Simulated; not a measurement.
# Single-point calculation, with input and output: Ta$_{12}$F (part 1 of 2)

Ta$_{12}$F (slab, 13 atoms in the cell), computed with DFT LDA, scalar-relativistic, plane waves, PAW, PAW set soft_1, spin-polarised.

The structure derives from an entry of the Crystallography Open Database. Figures and captions count atoms from 1; the log counts them from 0 in places.

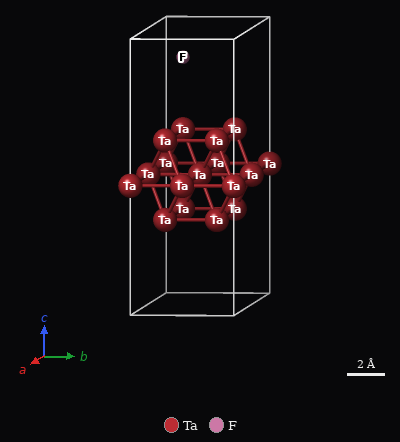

Fig. 1: The structure as given in the input (ball-and-stick view of the cell of the calculation, with the vacuum cut short, seen slightly off an axis). An atom can appear more than once, as a periodic image.

## Input
```yaml
crystal:
  lattice:
    - [5.6341016702, 0.0, 0.0]
    - [-1.8780338901, 5.3118819959, 0.0]
    - [0.0, 0.0, 21.4444204585]
  atoms:
    - { symbol: Ta, position: [0.25, 0.25, 0.186528706] }
    - { symbol: Ta, position: [0.25, 0.75, 0.186528706] }
    - { symbol: Ta, position: [0.75, 0.25, 0.186528706] }
    - { symbol: Ta, position: [0.75, 0.75, 0.186528706] }
    - { symbol: Ta, position: [0.0, 0.0, 0.2901575821] }
    - { symbol: Ta, position: [0.0, 0.5, 0.2901575821] }
    - { symbol: Ta, position: [0.5, 0.0, 0.2901575821] }
    - { symbol: Ta, position: [0.5, 0.5, 0.2901575821] }
    - { symbol: Ta, position: [0.25, 0.25, 0.3937817054] }
    - { symbol: Ta, position: [0.25, 0.75, 0.3937817054] }
    - { symbol: Ta, position: [0.75, 0.25, 0.3937817054] }
    - { symbol: Ta, position: [0.75, 0.75, 0.3937817054] }
    - { symbol: F, position: [0.25, 0.25, 0.5817093767], spin: 1.0 }
basis:
  ecutwfc: 420
kpoints:
  mp_grid: { grid: [5, 5, 1] }
hamiltonian:
  xc: lda
  pseudopotentials: { kind: paw, paw: { folder: soft_1 } }
scf:
  occupations: { method: gaussian, width: 0.1 }
output:
  forces: true
  eigenvalues: true
  populations: true
  write_density: true
  write_potential: true
  elf: true
  volumetric_format: npy
magnetization:
  spin_polarized: true
efield:
  axis: 3
  dipole_correction: true
  ramp_width: 0.04
```

Command:
```bash
dft run input.yaml --threads 2 --pin off --max-ram 6144MiB --backend cpu --events-out ev --progress --plain --runs-dir out
```

## The program's output
```
Warning: [file] the record states the generating functional pbe (its physics header spells it `PBE`), which answers neither for hamiltonian.xc's functional nor for the lda family's — results may be inconsistent (PPs are generated against a specific XC)
Warning: [file] the record states the generating functional pbe (its physics header spells it `PBE`), which answers neither for hamiltonian.xc's functional nor for the lda family's — results may be inconsistent (PPs are generated against a specific XC)
Engine: dft, x86_64-unknown-linux-gnu
Pseudopotentials: kind: paw
Pseudopotential: Ta, paw, valence charge 13, recommended cutoff 420 eV (normal), [file]
Pseudopotential: F, paw, valence charge 7, recommended cutoff 420 eV (normal), [file]
Functional definition: SPW92
  exchange = slater_x
  correlation = pw_c
Crystal: 13 atoms, lattice volume = 641.782 Å³
Basis set: ecut = 420 eV, 12523 PW (Γ)
Bands: 99, of which v1, the nominal top of the filled ones, is band 82 counted from 1 (81 counted from 0)
Symmetry: 4 space group operations
k-points: 9 of 25
Non-local potential: Ta, projectors of the file, l = 0: 3, l = 1: 2, l = 2: 2, l = 3: 1
Non-local potential: F, projectors of the file, l = 0: 2, l = 1: 2, l = 2: 1
PAW form: soft (Blöchl's): semilocal exchange-correlation on the pseudo side does not see the compensation charge
PAW frozen core: Ta, regenerated for the run's functional, and the local potential with it (the file was generated under x = pbe(κ = 0.804, μ = 0.2195149727645171), c = pbe(β = 0.06672455060314922))
PAW frozen core: F, regenerated for the run's functional, and the local potential with it (the file was generated under x = pbe(κ = 0.804, μ = 0.2195149727645171), c = pbe(β = 0.06672455060314922))
PAW one-centre angular grid: Ta, 590 points (default); XC on 64 Gauss nodes
PAW one-centre angular grid: F, 110 points (default); XC on 64 Gauss nodes
Starting moments: Σ|m| = 1 μB on 1 of 13 sites
Initial wavefunctions: pseudopotential atomic-orbital guess
Functional: x = slater, c = lda
SCF iter   1: F=—  HF=-116990.221805 eV  |F-HF|=—  |Δ(HF+E_count)|=         —  Δρ=2.86e-2 (↑2.02e-2 ↓2.86e-2)  dr2=8.71e1  dr2_m=6.24e-1  M=0.233 μB ∫|m|=0.295 μB  β_m=0.39  ethr=3.10e-3  p=0.000 e·Å  D=7.42e-7 V/Å  ΔV_dip=-0.00 eV  dr2_dipole=2.87e0  V_vac-E_F(+/−)=7.84/7.84 eV  ⟨swp⟩=9.1  Hψ=8590  notcnv=0
Mixer restart at iter 1: flushing history
efield: sawtooth ramp at fractional position 0.8641 (placed from the atoms, in the widest stretch of the axis that holds none; the zero of the levels goes with the place), width 0.0400; the density the first Hamiltonian is built on has a dipole p = 0.000 e·Å; the dipole correction subtracts the counter field D = 7.42e-7 V/Å, which shifts the + side's vacuum level by -0.00 eV against the − side's; the planar-averaged density in the ramp window peaks in size at 4.2e-6 e/Å³
preconditioner: auto → LDOS  [metal: Δε(μ)=0.010 eV  Ē_g=4.202 eV  σ=0.100 eV  W_gap=0.06  n_scr=102 (ndim 8)  ℏωp=11.8 eV  f_vac=0.555  D(μ)=22.33/eV (n_scr^D=176)]
spin=Collinear: LDOS preconditioning applied to the charge; magnetization (m = ρ↑ − ρ↓) channel mixes plain (no charge-response kernel on spin).
SCF iter   2: F=—  HF=-116984.370906 eV  |F-HF|=—  |Δ(HF+E_count)|=    5.85e0  Δρ=1.76e-2 (↑1.36e-2 ↓1.76e-2)  dr2=3.86e1  dr2_m=1.93e-1  M=0.311 μB ∫|m|=0.354 μB  β_m=0.55  ethr=3.10e-3  p=-0.147 e·Å  D=-4.14e-2 V/Å  ΔV_dip=0.89 eV  dr2_dipole=1.79e0  V_vac-E_F(+/−)=7.90/7.02 eV  ⟨swp⟩=3.0  Hψ=2961  notcnv=0  defer=140
density mixer auto → msr1: a metal under ldos (density of states about μ 2.23 of a free-electron gas's, 102 screened modes)
SCF iter   3: F=—  HF=-116980.572647 eV  |F-HF|=—  |Δ(HF+E_count)|=    3.80e0  Δρ=4.63e-3 (↑4.63e-3 ↓4.50e-3)  dr2=1.62e0  dr2_m=1.03e-2  M=0.481 μB ∫|m|=0.500 μB  β_m=0.65  ethr=3.10e-3  p=-0.555 e·Å  D=-1.57e-1 V/Å  ΔV_dip=3.36 eV  dr2_dipole=2.50e-1  V_vac-E_F(+/−)=8.32/4.96 eV  ⟨swp⟩=4.4  Hψ=3863  notcnv=0  defer=140
SCF iter   4: F=—  HF=-116980.519401 eV  |F-HF|=—  |Δ(HF+E_count)|=   5.32e-2  Δρ=2.40e-3 (↑2.32e-3 ↓2.40e-3)  dr2=1.91e-1  dr2_m=1.81e-2  M=0.597 μB ∫|m|=0.616 μB  β_m=0.76  ethr=9.95e-4  p=-0.570 e·Å  D=-1.61e-1 V/Å  ΔV_dip=3.45 eV  dr2_dipole=7.00e-2  V_vac-E_F(+/−)=8.63/5.19 eV  ⟨swp⟩=2.7  Hψ=2532  notcnv=0  defer=140
SCF iter   5: F=—  HF=-116980.516135 eV  |F-HF|=—  |Δ(HF+E_count)|=   3.27e-3  Δρ=1.51e-3 (↑1.51e-3 ↓1.09e-3)  dr2=2.35e-2  dr2_m=7.69e-3  M=0.689 μB ∫|m|=0.710 μB  β_m=0.88  ethr=1.17e-4  p=-0.641 e·Å  D=-1.81e-1 V/Å  ΔV_dip=3.87 eV  dr2_dipole=1.23e-2  V_vac-E_F(+/−)=8.97/5.09 eV  ⟨swp⟩=2.7  Hψ=2463  notcnv=0  defer=138
SCF iter   6: F=—  HF=-116980.518365 eV  |F-HF|=—  |Δ(HF+E_count)|=   2.23e-3  Δρ=8.94e-4 (↑3.14e-4 ↓8.94e-4)  dr2=1.30e-2  dr2_m=1.43e-3  M=0.754 μB ∫|m|=0.778 μB  β_m=0.86  ethr=1.44e-5  p=-0.681 e·Å  D=-1.92e-1 V/Å  ΔV_dip=4.12 eV  dr2_dipole=8.42e-4  V_vac-E_F(+/−)=9.17/5.06 eV  ⟨swp⟩=2.7  Hψ=3151  notcnv=0  defer=140
SCF iter   7: F=—  HF=-116980.517438 eV  |F-HF|=—  |Δ(HF+E_count)|=   9.28e-4  Δρ=1.50e-4 (↑1.32e-4 ↓1.50e-4)  dr2=2.13e-3  dr2_m=7.36e-6  M=0.752 μB ∫|m|=0.777 μB  β_m=0.78  ethr=7.98e-6  p=-0.690 e·Å  D=-1.95e-1 V/Å  ΔV_dip=4.17 eV  dr2_dipole=4.45e-4  V_vac-E_F(+/−)=9.21/5.04 eV  ⟨swp⟩=2.6  Hψ=2408  notcnv=0  defer=139
SCF iter   8: F=—  HF=-116980.517372 eV  |F-HF|=—  |Δ(HF+E_count)|=   6.56e-5  Δρ=7.78e-5 (↑5.45e-5 ↓7.78e-5)  dr2=6.94e-4  dr2_m=4.54e-6  M=0.749 μB ∫|m|=0.774 μB  β_m=0.70  ethr=1.31e-6  p=-0.689 e·Å  D=-1.94e-1 V/Å  ΔV_dip=4.17 eV  dr2_dipole=1.59e-5  V_vac-E_F(+/−)=9.21/5.04 eV  ⟨swp⟩=2.1  Hψ=2321  notcnv=0  defer=140
SCF iter   9: F=—  HF=-116980.517328 eV  |F-HF|=—  |Δ(HF+E_count)|=   4.43e-5  Δρ=2.41e-5 (↑1.74e-5 ↓2.41e-5)  dr2=3.50e-5  dr2_m=5.15e-7  M=0.748 μB ∫|m|=0.773 μB  β_m=0.78  ethr=4.26e-7  p=-0.691 e·Å  D=-1.95e-1 V/Å  ΔV_dip=4.18 eV  dr2_dipole=2.34e-7  V_vac-E_F(+/−)=9.21/5.03 eV  ⟨swp⟩=2.0  Hψ=2311  notcnv=0  defer=139
SCF iter  10: F=—  HF=-116980.517329 eV  |F-HF|=—  |Δ(HF+E_count)|=   1.10e-6  Δρ=2.40e-5 (↑6.82e-6 ↓2.40e-5)  dr2=7.02e-6  dr2_m=8.77e-7  M=0.749 μB ∫|m|=0.774 μB  β_m=0.81  ethr=2.14e-8  p=-0.692 e·Å  D=-1.95e-1 V/Å  ΔV_dip=4.18 eV  dr2_dipole=8.41e-7  V_vac-E_F(+/−)=9.21/5.03 eV  ⟨swp⟩=3.0  Hψ=2883  notcnv=0  defer=139
SCF iter  11: F=—  HF=-116980.517330 eV  |F-HF|=—  |Δ(HF+E_count)|=   8.33e-7  Δρ=7.27e-6 (↑2.54e-6 ↓7.27e-6)  dr2=5.08e-7  dr2_m=8.82e-8  M=0.749 μB ∫|m|=0.774 μB  β_m=0.90  ethr=4.31e-9  p=-0.692 e·Å  D=-1.95e-1 V/Å  ΔV_dip=4.18 eV  dr2_dipole=1.46e-7  V_vac-E_F(+/−)=9.21/5.03 eV  ⟨swp⟩=2.6  Hψ=2471  notcnv=0  defer=139
SCF iter  12: F=—  HF=-116980.517330 eV  |F-HF|=—  |Δ(HF+E_count)|=   1.35e-7  Δρ=1.17e-6 (↑9.18e-7 ↓1.17e-6)  dr2=6.50e-8  dr2_m=2.30e-9  M=0.749 μB ∫|m|=0.774 μB  β_m=0.92  ethr=3.12e-10  p=-0.692 e·Å  D=-1.95e-1 V/Å  ΔV_dip=4.18 eV  dr2_dipole=3.81e-9  V_vac-E_F(+/−)=9.21/5.03 eV  ⟨swp⟩=2.9  Hψ=2879  notcnv=0  defer=139
SCF iter  13: F=—  HF=-116980.517330 eV  |F-HF|=—  |Δ(HF+E_count)|=   5.80e-8  Δρ=5.99e-7 (↑4.51e-7 ↓5.99e-7)  dr2=4.05e-9  dr2_m=9.99e-10  M=0.749 μB ∫|m|=0.774 μB  β_m=0.96  ethr=3.99e-11  p=-0.692 e·Å  D=-1.95e-1 V/Å  ΔV_dip=4.18 eV  dr2_dipole=2.34e-12  V_vac-E_F(+/−)=9.21/5.03 eV  ⟨swp⟩=2.6  Hψ=2551  notcnv=0  defer=139
iter 14 did not close the SCF: its close was put off for the exchange–correlation potential of the local minority spin (scf_convergence_deferred on its scf_iter line)
SCF iter  14: F=-116980.517330 eV  HF=-116980.517330 eV  |F-HF|=8.00e-10  |Δ(HF+E_count)|=  8.88e-10  Δρ=3.88e-7 (↑1.42e-7 ↓3.88e-7)  dr2=2.54e-9  dr2_m=2.71e-10  M=0.749 μB ∫|m|=0.774 μB  β_m=0.92  ethr=2.49e-12  p=-0.692 e·Å  D=-1.95e-1 V/Å  ΔV_dip=4.18 eV  dr2_dipole=1.74e-10  V_vac-E_F(+/−)=9.21/5.03 eV  ⟨swp⟩=29.7  Hψ=15969  notcnv=0
iter 15 met the thresholds in force, and the SCF goes on: an eigenvalue changes by 2.08 meV, over its tolerance of 1.00 meV (output.eigenvalues, Limitations)
SCF iter  15: F=-116980.517330 eV  HF=-116980.517330 eV  |F-HF|=1.28e-9  |Δ(HF+E_count)|=   1.16e-9  Δρ=2.40e-7 (↑7.65e-8 ↓2.40e-7)  dr2=9.66e-10  dr2_m=4.69e-11  M=0.749 μB ∫|m|=0.774 μB  β_m=0.80  ethr=1.56e-12  p=-0.692 e·Å  D=-1.95e-1 V/Å  ΔV_dip=4.18 eV  dr2_dipole=2.77e-10  V_vac-E_F(+/−)=9.21/5.03 eV  ⟨swp⟩=7.4  Hψ=10232  notcnv=0
iter 16 met the thresholds in force, and the SCF goes on: an eigenvalue changes by 1.22 meV, over its tolerance of 1.00 meV (output.eigenvalues, Limitations)
SCF iter  16: F=-116980.517330 eV  HF=-116980.517330 eV  |F-HF|=3.64e-10  |Δ(HF+E_count)|=  4.37e-11  Δρ=1.36e-7 (↑2.54e-8 ↓1.36e-7)  dr2=2.65e-10  dr2_m=3.45e-11  M=0.749 μB ∫|m|=0.774 μB  β_m=1.00  ethr=1.00e-12  p=-0.692 e·Å  D=-1.95e-1 V/Å  ΔV_dip=4.18 eV  dr2_dipole=9.47e-11  V_vac-E_F(+/−)=9.21/5.03 eV  ⟨swp⟩=6.7  Hψ=9058  notcnv=0
Mixer restart at iter 16: flushing history
iter 17 met the thresholds in force, and the SCF goes on: an eigenvalue changes by 19.62 meV, over its tolerance of 1.00 meV (output.eigenvalues, Limitations)
SCF iter  17: F=-116980.517330 eV  HF=-116980.517330 eV  |F-HF|=8.43e-8  |Δ(HF+E_count)|=  4.66e-10  Δρ=1.89e-6 (↑9.69e-8 ↓1.89e-6)  dr2=6.38e-8  dr2_m=5.18e-9  M=0.749 μB ∫|m|=0.774 μB  β_m=1.00  ethr=1.00e-12  p=-0.692 e·Å  D=-1.95e-1 V/Å  ΔV_dip=4.18 eV  dr2_dipole=2.35e-8  V_vac-E_F(+/−)=9.21/5.03 eV  ⟨swp⟩=6.7  Hψ=9080  notcnv=0  κ⁻¹=1.0e0(r=1)
iter 18 met the thresholds in force, and the SCF goes on: an eigenvalue changes by 16.51 meV, over its tolerance of 1.00 meV (output.eigenvalues, Limitations)
SCF iter  18: F=-116980.517330 eV  HF=-116980.517330 eV  |F-HF|=4.49e-8  |Δ(HF+E_count)|=  1.31e-10  Δρ=1.03e-6 (↑9.84e-8 ↓1.03e-6)  dr2=2.98e-8  dr2_m=1.52e-9  M=0.749 μB ∫|m|=0.774 μB  β_m=1.00  ethr=1.00e-12  p=-0.692 e·Å  D=-1.95e-1 V/Å  ΔV_dip=4.18 eV  dr2_dipole=1.60e-8  V_vac-E_F(+/−)=9.21/5.03 eV  ⟨swp⟩=7.0  Hψ=9020  notcnv=0  κ⁻¹=1.6e-2(r=2)
iter 19 met the thresholds in force, and the SCF goes on: an eigenvalue changes by 5.10 meV, over its tolerance of 1.00 meV (output.eigenvalues, Limitations)
SCF iter  19: F=-116980.517330 eV  HF=-116980.517330 eV  |F-HF|=7.39e-9  |Δ(HF+E_count)|=  2.47e-10  Δρ=5.93e-7 (↑4.03e-8 ↓5.93e-7)  dr2=6.11e-9  dr2_m=4.98e-10  M=0.749 μB ∫|m|=0.774 μB  β_m=1.00  ethr=1.00e-12  p=-0.692 e·Å  D=-1.95e-1 V/Å  ΔV_dip=4.18 eV  dr2_dipole=1.53e-9  V_vac-E_F(+/−)=9.21/5.03 eV  ⟨swp⟩=6.9  Hψ=8867  notcnv=0  κ⁻¹=1.4e-3(r=3)
iter 20 met the thresholds in force, and the SCF goes on: an eigenvalue changes by 1.62 meV, over its tolerance of 1.00 meV (output.eigenvalues, Limitations)
SCF iter  20: F=-116980.517330 eV  HF=-116980.517330 eV  |F-HF|=7.28e-10  |Δ(HF+E_count)|=  8.73e-11  Δρ=1.81e-7 (↑1.88e-8 ↓1.81e-7)  dr2=6.44e-10  dr2_m=4.86e-11  M=0.749 μB ∫|m|=0.774 μB  β_m=1.00  ethr=1.00e-12  p=-0.692 e·Å  D=-1.95e-1 V/Å  ΔV_dip=4.18 eV  dr2_dipole=1.37e-10  V_vac-E_F(+/−)=9.21/5.03 eV  ⟨swp⟩=6.4  Hψ=8503  notcnv=0  κ⁻¹=3.4e-4(r=4)
SCF iter  21: F=-116980.517330 eV  HF=-116980.517330 eV  |F-HF|=2.33e-10  |Δ(HF+E_count)|=  5.82e-11  Δρ=5.20e-8 (↑9.48e-9 ↓5.20e-8)  dr2=5.24e-11  dr2_m=3.70e-12  M=0.749 μB ∫|m|=0.774 μB  ethr=1.00e-12  p=-0.692 e·Å  D=-1.95e-1 V/Å  ΔV_dip=4.18 eV  dr2_dipole=1.40e-11  V_vac-E_F(+/−)=9.21/5.03 eV  ⟨swp⟩=5.6  Hψ=7835  notcnv=0
WARN: efield: at this solve's end the planar-averaged density reaches 1.14e-5 e/Å³ inside the ramp window [0.8175, 0.9508] (bound 1e-5 e/Å³); the window's nearer edge stands 5.06 Å from this solve's nearest atom along the axis. Its work functions, free energy, forces, stress, dipole, levels and responses can be off, and this figure does not tell by how much. A short vacuum, a low `basis.ecutwfc` or `basis.ecutrho_ratio` and negative occupations (`scf.occupations.method`) can put density there. See the manual's quickstart, § The vacuum guard
SCF 1 converged in 21 iterations: F = -116980.517330 eV  dr2 = 5.24e-11
  greatest PAW one-centre occupation: 0.999 electrons in one spin orbital (limit 2), on the Ta atom at site 6 (counted from 0), in its partial waves of l = 0
```

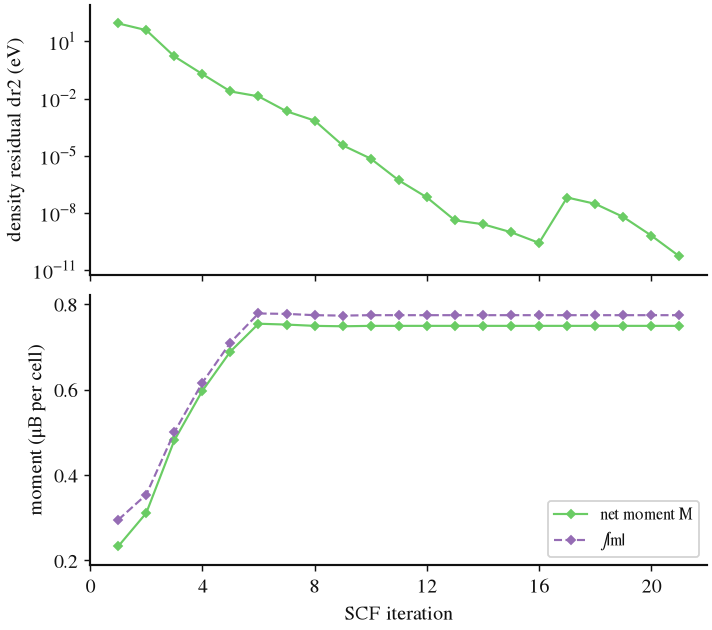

Fig. 2: Convergence of the self-consistent field: density residual dr2 and magnetic moment against the SCF iteration. The residual comes down, with one marked jump up, by a factor of about 250, at step 17. The net moment goes from 0.2 to 0.7 μB per cell.

```
WARN: The output density's exchange-correlation potential varies sharply where the density is thin. Do not read a vacuum level from v_tot or v_xc, or from such a field of the output density. On a cell that repeats whose density bears no net charge and no dipole along the vacuum's axis use v_es (v_loc + v_h of the components); under efield.dipole_correction with no amplitude use v_es + v_field, which holds any external_charges[].barrier, or the levels of the report's work_function block, which leave it out; under a non-zero efield.amplitude the vacuum is tilted and has no level; on a cell that repeats and bears such a dipole with no correction it is tilted too, and efield.dipole_correction with no amplitude gives each side of its ramp a level where efield: is served; in a cell that repeats whose density bears a net charge (total_charge, or a fill off its count) it is curved and has none; of a slab under crystal.periodic whose density bears no net charge use v_es, which has a level on each side, short of where the two are joined; of another it falls or rises all the way out and has none; of a slab beside external_charges read slab_vacuum_level instead, which it has where they leave it neutral. The grid or the basis barely resolves most such structure, and the values can differ between equally converged runs; as a rule a tighter scf.convergence.dr2_threshold does not remove it. Where the density itself ripples (under the LDA too) a higher basis.ecutwfc lessens it. The files hold the spikes' plane waves up to the density's cutoff. Files: v_tot_of_output_density and the like, and their columns of v_z.tsv (output.write_potential); v_xc_of_output_density and the like, and their columns of v_comp_z.tsv (output.write_potential_components). Measured: with its Gaussian average of σ = 0.25 Å subtracted twice, the exchange-correlation potential is over 0.1 eV at 349 of the grid points where the equally averaged density (valence and model cores) is under 1e-3 e/Å³, and 0.403 eV at the most among them, at an averaged density of 1.4e-4 e/Å³. The input density's (outcome.potential() and, of a run that writes arrays, v_tot and v_xc) is over 0.1 eV, so measured, at 349 points of its own thin density, 0.403 eV at the most. See output.write_potential in the manual, Limitations
SCF converged after 21 iterations
an eigenvalue changed by more than its tolerance at an iteration that met the thresholds in force, so the SCF went on 6 times, its first undamped step at iteration 16: the last check found none over its tolerance
Magnetization: 0.7488 μB (81.8744 up, 81.1256 down)
Absolute magnetization: 0.7738 μB (∫|ρ↑−ρ↓|, with the PAW one-centre terms)
Spin contamination: 0.0905 ħ² per cell (⟨S²⟩ above its minimum at these occupations)
Per-site moments (μB) at R_I (Å): [(0.0015074730036609702, 1.135964132078464), (0.000826371414734231, 1.135964132078464), (0.0008263714147342533, 1.135964132078464), (0.0012842422277736857, 1.135964132078464), (0.0007886228952303989, 1.1359302056011387), (0.0007577046042832431, 1.1359302056011387), (0.0007577046042831784, 1.1359302056011387), (0.0007886228952305625, 1.1359302056011387), (0.012020491039504647, 1.1359302056011387), (0.015150829487200411, 1.1359302056011387), (0.015150829487200429, 1.1359302056011387), (0.016954012305203336, 1.1359302056011387), (0.6225785656593814, 1.6623749996468926)]
Free energy (F): -116980.517330 eV
Harris-Foulkes:  -116980.517330 eV  (|F-HF|=2.33e-10)
Internal energy: -116980.395817 eV  (E = F + TS)
```

The LDA single point behind this (13 atoms in its input) needed 2.8 min on 2 threads of Intel Xeon Platinum 8259CL (Skylake/Cascade Lake), with a peak memory of 1.5 GiB. The host was shared, so the time is rough. The program was a development build.
